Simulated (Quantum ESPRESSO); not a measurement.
# PbSe: electron bands

PbSe in the tetragonal space group I4/mmm, with a = 4.462 Å and c = 6.199 Å. The bands below were computed with PBE in Quantum ESPRESSO (a plane-wave cutoff of 612 eV and 8 × 8 × 8 k-points). Dots are the computed points. Zero is the top of the valence band.

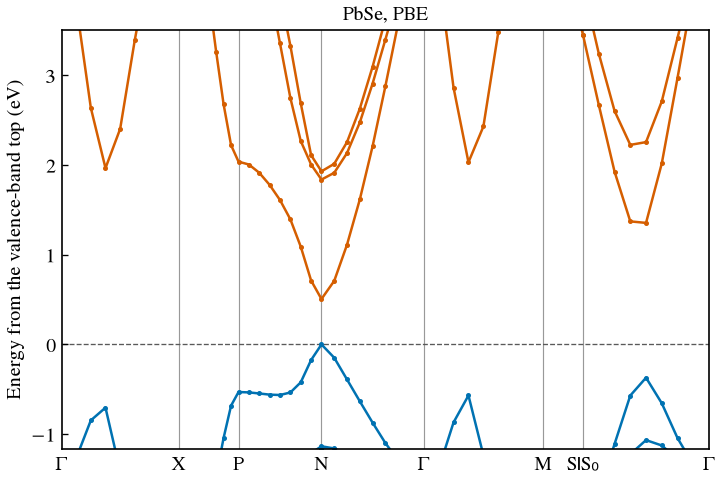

Both band edges lie at N on this path. The gap is 0.51 eV and direct on this path, to within 0.01 eV. No spin–orbit coupling is included, which for Pb changes the bands noticeably. This is not the usual form of PbSe, which has the space group Fm3̄m.

```
point  highest filled (eV)  lowest empty (eV)  difference (eV)
    Γ                −1.45               4.46             5.91
    X                −2.64               4.07             6.71
    P                −0.53               2.04             2.57
    N                 0.00               0.51             0.51
    M                −2.77               4.00             6.77
    S                −2.15               3.45             5.60
   S₀                −2.15               3.45             5.60
```

Some of these levels lie outside the frame of the plot.

Measured cost of this study's runs, whether or not they are used above (Quantum ESPRESSO's pw.x, PBE, PbSe, 2 atoms, cutoff 45 Ry), all on 4 MPI ranks of Arm Neoverse V2, shared host:

| run | k-mesh | wall time |
| --- | --- | --- |
| SCF | 8×8×8 | 14 s |
| bands at fixed density | – | 19 s |

Each time is that of one step. Some steps read the files of earlier runs, which need not all be listed here.

[This study's Quantum ESPRESSO runs used version 7.5.]
